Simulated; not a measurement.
# Moving the knobs of a GW run on CaS (Oldhamite)

A base run on CaS (Oldhamite), then changed inputs.

Method: G0W0 on PBE, plane waves, PAW; PAW set soft_1.

The database entry behind the starting cell differs from later determinations by our own check (0.1 to 0.3 % short, probably kX units), so it need not match the best structure at ambient conditions.

## Step 1: Set-up

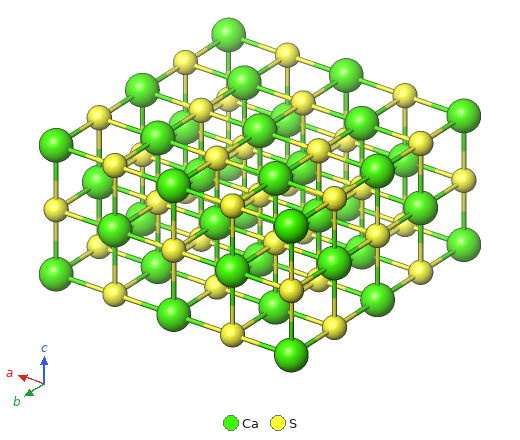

The cell as given, from a free direction (calcium green, sulfur yellow). 2×2×1 cells are drawn. This picture shows the conventional cell, with its axes. Some periodic images of atoms are drawn too.

Structure file:

```cif
data_structure
_symmetry_space_group_name_H-M 'Fm-3m'
_symmetry_Int_Tables_number 225
_cell_length_a 5.6860
_cell_length_b 5.6860
_cell_length_c 5.6860
_cell_angle_alpha 90.000
_cell_angle_beta 90.000
_cell_angle_gamma 90.000
_cell_volume 183.83
loop_
_atom_site_label
_atom_site_type_symbol
_atom_site_symmetry_multiplicity
_atom_site_Wyckoff_symbol
_atom_site_fract_x
_atom_site_fract_y
_atom_site_fract_z
_atom_site_occupancy
Ca1 Ca 4 a 0.00000 0.00000 0.00000 1
S1 S 4 b 0.50000 0.00000 0.00000 1
```

The cell and positions come from the Crystallography Open Database and are kept as given unless a step says otherwise.

## Step 2: The base run: 4×4×4 mesh, 137 empty bands, screening to 120 eV, PAW set soft_1 files

Now the one-shot GW correction: screening in the RPA, then the self-energy of the levels asked for. This step takes PAW set soft_1 files.

input.yaml reads:

```yaml
crystal:
  lattice:
    - [0.0, 2.843, 2.843]
    - [2.843, 0.0, 2.843]
    - [2.843, 2.843, 0.0]
  atoms:
    - { symbol: Ca, position: [0.0, 0.0, 0.0] }
    - { symbol: S, position: [0.5, 0.5, 0.5] }
kpoints:
  mp_grid: { grid: [4, 4, 4] }
hamiltonian:
  xc: pbe
  pseudopotentials: { kind: paw, paw: { folder: soft_1 } }
scf:
  occupations: { method: fixed }
gw:
  n_empty_bands: 137
  ecut_chi: 120
  qp_bands: [v2, c2]
  qp_kpoints: band_edges
  screening: { model: contour_deformation }
```

Started as:

```sh
$ dft run input.yaml --threads 24 --pin off --max-ram 82944MiB --backend cuda --events-out ev --progress --plain --runs-dir out --devices 1 --max-vram 78GiB
```

Numbers of over 12 decimals in the logs are rounded to 6 here.

The log of the run:

```text
GPUs: using 1 of 1 available (devices: 1).
Engine: dft, aarch64-unknown-linux-gnu
Pseudopotentials: kind: paw
Pseudopotential: Ca, paw, valence charge 10, recommended cutoff 420 eV (normal), soft_1/Ca.paw
Pseudopotential: S, paw, valence charge 6, recommended cutoff 420 eV (normal), soft_1/S.paw
Functional definition: PBE
  parameter kappa = 0.804
  parameter beta = 0.066725
  exchange = pbe_x(kappa = kappa, mu = beta*pi^2/3)
  correlation = pbe_c(beta = beta)
device memory: the entry about to start is reckoned to put 1.8 GiB on a device that reports 182.5 GiB free (of which the cap on the GPU budget leaves the run 78.0 GiB)
GPU FFT provider: cuFFT
GPU libraries: cuBLAS 13.8.1, cuFFT 12.4.0, cuSOLVER 12.3.2
GPU matrix products: emulated (plane waves: as basis.precision tells), large ones in fixed point in workspaces of 1.00 GiB
Crystal: 2 atoms, lattice volume = 45.958 Å³
Basis set: ecut = 420 eV, 893 PW (Γ)
Bands: 12, of which v1, the nominal top of the filled ones, is band 8 counted from 1 (7 counted from 0)
Symmetry: 48 space group operations
Space group: Fm-3m (ITA 225), of the structure as read, at distance tolerance 3.6e-5 Å
k-points: 8 of 64
Non-local potential: Ca, projectors of the file, l = 0: 3, l = 1: 2, l = 2: 2
Non-local potential: S, projectors of the file, l = 0: 2, l = 1: 2, l = 2: 1
PAW form: soft (Blöchl's): semilocal exchange-correlation on the pseudo side does not see the compensation charge
PAW one-centre angular grid: Ca, 110 points (default); XC on 64 Gauss nodes
PAW one-centre angular grid: S, 110 points (default); XC on 64 Gauss nodes
Initial density: superposition of atomic densities (chi_scale 0.1, normalization cell, long waves kept (reshape's long-wave potential 0.00 eV rms))
Initial wavefunctions: pseudopotential atomic-orbital guess
GPU buffer pool allocated for 19683 grid points (all kernels)
GPU transforms: local potential and band sums: pruned to the plane-wave sphere, on 25×27×27
Functional: x = pbe(κ = 0.804, μ = 0.219515), c = pbe(β = 0.066725)
SCF iter   1: F=—  HF=-2723.519035 eV  |F-HF|=—  |Δ(HF+E_count)|=         —  Δρ=3.59e-2  dr2=7.89e-1  ethr=3.10e-3  ⟨swp⟩=4.9  Hψ=558  notcnv=0  defer=7
preconditioner: auto → none  [insulator: Δε(μ)=1.700 eV  Ē_g=8.363 eV  n_scr=14 (ndim 8)  ℏωp=15.5 eV  f_vac=0.000  ε∞_Penn≈4.4]
SCF iter   2: F=—  HF=-2723.249997 eV  |F-HF|=—  |Δ(HF+E_count)|=   2.69e-1  Δρ=1.31e-2  dr2=1.03e-1  ethr=3.10e-3  ⟨swp⟩=3.2  Hψ=281  notcnv=0  defer=4
SCF iter   3: F=—  HF=-2723.246154 eV  |F-HF|=—  |Δ(HF+E_count)|=   3.84e-3  Δρ=6.35e-3  dr2=1.39e-2  ethr=6.44e-4  ⟨swp⟩=2.1  Hψ=145  notcnv=0  defer=12
SCF iter   4: F=—  HF=-2723.250636 eV  |F-HF|=—  |Δ(HF+E_count)|=   4.48e-3  Δρ=1.75e-3  dr2=1.11e-3  ethr=8.69e-5  ⟨swp⟩=2.9  Hψ=147  notcnv=0  defer=13
[...]
E_nonlocal   = 124.204269
  E_hartree    = 267.760310
  E_xc         = -218.577228
  E_vxc        = -243.789639  (∫ρ·V_xc dr)
  E_paw        = -1473.787919  (= ΣΔE_a)
  E_vpaw       = -81.740860  (= ΣTr[D̂ρ^β])
  E_aug_tail   = -0.000005  (compensation charges beyond the density's cutoff)
  E_ewald      = -955.134092
  E_smearing   = -0.000000  (= −TS)
  E_closure    = 0.000000  (closes the sum)
  Σ components = -2723.251399   (vs F -2723.251399, Δ=0.00e0)
--- Band table (eV; the first three rows and the last of 8) ---
  k-point 0: bands = [... 4 lower, -5.2918, 6.0432, 6.0432, 6.0432, 10.1954, 10.1954, 10.1954, 10.2227]
  k-point 1: bands = [... 4 lower, -4.9079, 4.2121, 5.3701, 5.3701, 10.3235, 11.0053, 11.0053, 12.2174]
  k-point 2: bands = [... 4 lower, -4.4748, 2.9358, 4.8790, 4.8790, 11.2611, 12.1096, 12.2390, 12.2390]
  k-point 7: bands = [... 4 lower, -4.5461, 4.2523, 4.2523, 4.4857, 10.8633, 10.8633, 12.0386, 12.4708]
--- G₀W₀: contour deformation, 6 samples at zero and on the imaginary axis and 2 off it, 64 q-points, 137 empty bands' worth ---
  eigenvalues of the whole cell's RPA ε∞ on this k-mesh (on a slab, of 1 + 4πα/V) = 5.0440, 5.0440, 5.0440; static W/v taken at q = 0 is 0.198257
  bands read: the sum over 145 bands ends inside a degenerate multiplet in 3 slots, whose members it reads at an even weight; the widest, k=1: bands 145 to 146 (counted from 1) at 1/2 each
  gw.qp_kpoints: band_edges: 6 of 8 stored k-points solved, in 1 pass; an edge of the gap read off the rows below is read off those points alone
    valence top: of the k-points left out ik 4 came nearest to being solved in a further pass, in band 8 (counted from 1, as in the quasiparticle table): it holds the edge there only if its correction is more favourable than any solved in that band by at least 0.965 eV; those differ by 0.122 eV
    conduction bottom: of the k-points left out ik 4 came nearest to being solved in a further pass, in band 9 (counted from 1, as in the quasiparticle table): it holds the edge there only if its correction is more favourable than any solved in that band by at least 0.973 eV; those differ by 0.968 eV
    ik  band        ε_KS         Σx   Σc(E_QP)       V_xc       Z   E_QP_lin       E_QP  E_QP is
     0     7      6.0432   -18.1668     2.0711   -15.1797  0.7636     5.1150     5.1272  root
     0     8      6.0432   -18.1668     2.0711   -15.1797  0.7636     5.1150     5.1272  root
     0     9     10.1954    -6.6021    -4.8401   -12.7120  0.7847    11.4936    11.4653  root
     0    10     10.1954    -6.6021    -4.8401   -12.7120  0.7847    11.4936    11.4653  root
     1     7      5.3701   -17.5594     2.1440   -14.5306  0.7593     4.4728     4.4854  root
     1     8      5.3701   -17.5594     2.1440   -14.5306  0.7593     4.4728     4.4854  root
     1     9     10.3235    -6.1979    -4.5386   -11.6585  0.7896    11.2592    11.2455  root
     1    10     11.0053    -7.0302    -5.1993   -13.6556  0.7740    12.4731    12.4314  root
[...]
7     7      4.2523   -17.0554     2.5948   -13.4002  0.7507     3.1687     3.1919  root
     7     8      4.4857   -17.1940     2.4699   -13.7307  0.7502     3.4730     3.4923  root
     7     9     10.8633    -7.1280    -4.9117   -13.2337  0.7751    12.0854    12.0573  root
     7    10     10.8633    -7.1280    -4.9117   -13.2337  0.7751    12.0854    12.0573  root
[key lines of the parts left out:]
SCF converged after 7 iterations
Free energy (F): -2723.251399 eV
Fermi energy:    6.043228 eV
```

The job ended after 2 s (1 × NVIDIA GB200 (shared by 2 runs) with 24 threads of Arm Neoverse V2, shared host; peak memory 1.2 GiB; 4.4 s of CPU time).

This step gave:

```yaml
bands_summed: 145
rpa_eps_infinity_on_this_mesh_eigenvalues: 5.044, 5.044, 5.044
plane_waves_in_the_screening_matrix: 137
q_points_in_the_mesh: 64
g0w0_gap_on_the_mesh: 4.052 eV
k_of_the_valence_top: 0, 0, 0
k_of_the_conduction_bottom: 0, -0.5, -0.5
starting_gap_on_the_mesh: 2.342 eV
z_at_the_valence_top: 0.7636
z_at_the_conduction_bottom: 0.8015
least_direct_g0w0_gap_on_the_computed_points: 4.953 eV
```

The gap on the mesh goes from 2.34 eV to 4.05 eV, a correction of +1.71 eV. Between the two edge states, bare exchange in place of the xc potential would open the gap by 7.83 eV, and correlation takes back 6.12 eV.

## Step 3: Variant: all filled levels at the zone centre

input.yaml, as its differences from that of step 2:

```diff
@@ -16,6 +16,6 @@
 gw:
-  n_empty_bands: 137
-  ecut_chi: 120
-  qp_bands: [v2, c2]
-  qp_kpoints: band_edges
+  n_empty_bands: 104
+  ecut_chi: 100
+  qp_bands: [lowest, c2]
+  qp_kpoints: [[0, 0, 0]]
   screening: { model: contour_deformation }
```

The log of the run:

```text
GPUs: using 1 of 1 available (devices: 1).
[...]
GPU FFT provider: cuFFT
GPU libraries: cuBLAS 13.8.1, cuFFT 12.4.0, cuSOLVER 12.3.2
[...]
Crystal: 2 atoms, lattice volume = 45.958 Å³
Basis set: ecut = 420 eV, 893 PW (Γ)
Bands: 12, of which v1, the nominal top of the filled ones, is band 8 counted from 1 (7 counted from 0)
[... 1 set-up line as in the run before ...]
[...]
k-points: 8 of 64
[...]
GPU buffer pool allocated for 19683 grid points (all kernels)
[...]
SCF iter   1: F=—  HF=-2723.519035 eV  |F-HF|=—  |Δ(HF+E_count)|=         —  Δρ=3.59e-2  dr2=7.89e-1  ethr=3.10e-3  ⟨swp⟩=4.9  Hψ=558  notcnv=0  defer=7
[...]
SCF iter   7: F=-2723.251399 eV  HF=-2723.251400 eV  |F-HF|=5.08e-8  |Δ(HF+E_count)|=   6.22e-7  Δρ=8.65e-6  dr2=5.55e-8  ethr=6.25e-10  ⟨swp⟩=4.2  Hψ=558  notcnv=0
SCF 1 converged in 7 iterations: F = -2723.251399 eV  dr2 = 5.55e-8
[...]
NSCF: frozen V_eff on 8 k-points
[...]
G₀W₀ screening: q 1/8
[... further progress lines ...]
[...]
SCF converged after 7 iterations
Free energy (F): -2723.251399 eV
[...]
Internal energy: -2723.251399 eV  (E = F + TS)
E sigma→0 (E₀):  -2723.251399 eV
Fermi energy:    6.043228 eV
[...]
--- Band table (eV; the first three rows and the last of 8) ---
  k-point 0: bands = [... 4 lower, -5.2918, 6.0432, 6.0432, 6.0432, 10.1954, 10.1954, 10.1954, 10.2227]
  k-point 1: bands = [... 4 lower, -4.9079, 4.2121, 5.3701, 5.3701, 10.3235, 11.0053, 11.0053, 12.2174]
  k-point 2: bands = [... 4 lower, -4.4748, 2.9358, 4.8790, 4.8790, 11.2611, 12.1096, 12.2390, 12.2390]
  k-point 7: bands = [... 4 lower, -4.5461, 4.2523, 4.2523, 4.4857, 10.8633, 10.8633, 12.0386, 12.4708]
[...]
0     1    -33.1699   -39.8261    12.4979   -26.0944  0.6042   -34.4516   -34.4037  root
     0     2    -14.1465   -31.7290     6.1849   -23.7949  0.7222   -15.9790   -15.8956  root
     0     3    -14.1465   -31.7290     6.1849   -23.7949  0.7222   -15.9790   -15.8956  root
     0     4    -14.1465   -31.7290     6.1849   -23.7949  0.7222   -15.9790   -15.8956  root
     0     5     -5.2918   -23.5274     7.3021   -15.5766  0.6204    -5.9469    -5.9405  root
     0     6      6.0432   -18.1668     2.1607   -15.1797  0.7645     5.2071     5.2169  root
     0     7      6.0432   -18.1668     2.1607   -15.1797  0.7645     5.2071     5.2169  root
     0     8      6.0432   -18.1668     2.1607   -15.1797  0.7645     5.2071     5.2169  root
     0     9     10.1954    -6.6021    -4.7929   -12.7120  0.7852    11.5432    11.5125  root
     0    10     10.1954    -6.6021    -4.7929   -12.7120  0.7852    11.5432    11.5125  root
```

Elapsed: 1.9 s, on 1 × NVIDIA GB200 (shared by 2 runs) with 24 threads; peak memory 1.1 GiB; 3.5 s of CPU time.

Absolute levels on the run's own zero. QP, by row:

```tsv
k index	band	KS (eV)	Sigma_x (eV)	Sigma_c (eV)	Vxc (eV)	Z	QP linearised (eV)	QP (eV)	source	doubts
0	1	-33.17	-39.83	12.5	-26.09	0.6042	-34.45	-34.4	root	
0	2	-14.15	-31.73	6.185	-23.79	0.7222	-15.98	-15.9	root	
0	3	-14.15	-31.73	6.185	-23.79	0.7222	-15.98	-15.9	root	
0	4	-14.15	-31.73	6.185	-23.79	0.7222	-15.98	-15.9	root	
0	5	-5.292	-23.53	7.302	-15.58	0.6204	-5.947	-5.941	root	
0	6	6.043	-18.17	2.161	-15.18	0.7645	5.207	5.217	root	
0	7	6.043	-18.17	2.161	-15.18	0.7645	5.207	5.217	root	
0	8	6.043	-18.17	2.161	-15.18	0.7645	5.207	5.217	root	
0	9	10.2	-6.602	-4.793	-12.71	0.7852	11.54	11.51	root	
0	10	10.2	-6.602	-4.793	-12.71	0.7852	11.54	11.51	root
```

Against the base:

```tsv
setting	base	variant
empty bands	137	104
screening cutoff (eV)	120	100
levels asked	v2 to c2	lowest to c2
points asked	band edges	[[0, 0, 0]]
```

## Step 4: Variant: low screening cutoff

input.yaml, as its differences from that of step 3:

```diff
@@ -16,6 +16,6 @@
 gw:
-  n_empty_bands: 104
-  ecut_chi: 100
-  qp_bands: [lowest, c2]
-  qp_kpoints: [[0, 0, 0]]
+  n_empty_bands: 137
+  ecut_chi: 25
+  qp_bands: [v2, c2]
+  qp_kpoints: band_edges
   screening: { model: contour_deformation }
```

The log of the run:

```text
GPUs: using 1 of 1 available (devices: 1).
[...]
GPU FFT provider: cuFFT
GPU libraries: cuBLAS 13.8.1, cuFFT 12.4.0, cuSOLVER 12.3.2
[...]
Crystal: 2 atoms, lattice volume = 45.958 Å³
Basis set: ecut = 420 eV, 893 PW (Γ)
Bands: 12, of which v1, the nominal top of the filled ones, is band 8 counted from 1 (7 counted from 0)
[... 1 set-up line as in the run before ...]
[...]
k-points: 8 of 64
[...]
GPU buffer pool allocated for 19683 grid points (all kernels)
[...]
SCF iter   1: F=—  HF=-2723.519035 eV  |F-HF|=—  |Δ(HF+E_count)|=         —  Δρ=3.59e-2  dr2=7.89e-1  ethr=3.10e-3  ⟨swp⟩=4.9  Hψ=558  notcnv=0  defer=7
[...]
SCF iter   7: F=-2723.251399 eV  HF=-2723.251400 eV  |F-HF|=5.08e-8  |Δ(HF+E_count)|=   6.22e-7  Δρ=8.65e-6  dr2=5.55e-8  ethr=6.25e-10  ⟨swp⟩=4.2  Hψ=558  notcnv=0
SCF 1 converged in 7 iterations: F = -2723.251399 eV  dr2 = 5.55e-8
[...]
G₀W₀ screening: q 1/8
[... further progress lines ...]
[...]
SCF converged after 7 iterations
Free energy (F): -2723.251399 eV
[...]
Internal energy: -2723.251399 eV  (E = F + TS)
E sigma→0 (E₀):  -2723.251399 eV
Fermi energy:    6.043228 eV
[...]
--- Band table (eV; the first three rows and the last of 8) ---
  k-point 0: bands = [... 4 lower, -5.2918, 6.0432, 6.0432, 6.0432, 10.1954, 10.1954, 10.1954, 10.2227]
  k-point 1: bands = [... 4 lower, -4.9079, 4.2121, 5.3701, 5.3701, 10.3235, 11.0053, 11.0053, 12.2174]
  k-point 2: bands = [... 4 lower, -4.4748, 2.9358, 4.8790, 4.8790, 11.2611, 12.1096, 12.2390, 12.2390]
  k-point 7: bands = [... 4 lower, -4.5461, 4.2523, 4.2523, 4.4857, 10.8633, 10.8633, 12.0386, 12.4708]
[...]
`?` marks the rows in doubt; gw_qp.tsv's column doubts and the gw_qp event give each row's grounds
[...]
0     7      6.0432   -18.1668     2.6230   -15.1797  0.7835     5.6773     5.6791  root
     0     8      6.0432   -18.1668     2.6230   -15.1797  0.7835     5.6773     5.6791  root
     0     9     10.1954    -6.6021    -4.6279   -12.7120  0.7923    11.7166    11.6775  root
     0    10     10.1954    -6.6021    -4.6279   -12.7120  0.7923    11.7166    11.6775  root
     1     7      5.3701   -17.5594     2.6429   -14.5306  0.7772     4.9820     4.9842  root
     1     8      5.3701   -17.5594     2.6429   -14.5306  0.7772     4.9820     4.9842  root
     1     9     10.3235    -6.1979    -4.3830   -11.6585  0.7969    11.4200    11.4011  root
     1    10     11.0053    -7.0302    -4.9505   -13.6556  0.7827    12.7389    12.6801  root
[...]
2    10     12.1096    -8.1105    -5.4814   -15.5007  0.7608    14.1218    14.0185  root ?
[...]
4    10     12.3396    -8.0709    -5.4463   -15.4303  0.7630    14.3560    14.2527  root ?
[...]
6    10     11.6339    -8.7847    -4.9172   -15.8683  0.7851    13.9024    13.8003  root ?
     7     7      4.2523   -17.0554     2.9722   -13.4002  0.7656     3.5605     3.5693  root
     7     8      4.4857   -17.1940     2.9095   -13.7307  0.7660     3.9264     3.9319  root
     7     9     10.8633    -7.1280    -4.6573   -13.2337  0.7847    12.3535    12.3117  root
     7    10     10.8633    -7.1280    -4.6573   -13.2337  0.7847    12.3535    12.3117  root
```

Elapsed: 2.4 s, on 1 × NVIDIA GB200 (shared by 2 runs) with 24 threads; peak memory 1.1 GiB; 4.7 s of CPU time.

Against the base:

```tsv
setting	base	variant
screening cutoff (eV)	120	25
```

```tsv
quantity	variant	base
starting gap on the mesh	2.342	2.342
G0W0 gap on the mesh	3.612	4.052
least direct G0W0 gap on the computed points	4.587	4.953
Z at the valence top	0.784	0.764
Z at the conduction bottom	0.807	0.802
```

## Step 5: Summary of results

```
base                                 : 4.05 eV, 2 s
all filled levels at the zone centre : direct gap at the listed points 6.30 eV, 1.9 s
low screening cutoff                 : 3.61 eV, 2.4 s
```

What this shows: All filled levels at the zone centre: only the listed points were computed; the least direct gap there is 6.30 eV, with empty bands, screening cutoff, levels asked and points asked changed against the base. Low screening cutoff: the gap moves by −0.44 eV; such settings are too crude to quote. All runs here use a coarse mesh and modest cutoffs; they test settings and are not final values. The 4×4×4 mesh is coarse for this cell (its supercell is 16 Å along the shortest edge). The RPA ε∞ on it, from the PBE start, is 5.04; such meshes misread the long-range screening, most where the gap is narrow.

[Paths, hosts, dates, memory and timing lines, banners, echoed tables and standing remarks are left out of the program output.]

[Logs are printed without paths, hosts, clocks, repeated set-up lines and the standing remarks that a program may print on its own settings, such as how far it seeks lower states.]

[Runs of the session that timed out or met a known fault of the program may be left out.]

[Cells called generated may have been cut or substituted from an entry of the Crystallography Open Database or the Materials Project.]

[Hosts, paths, dates, database ids (printed as entryN), source tags and the programs' standing remarks are cut or masked in the printed files.]
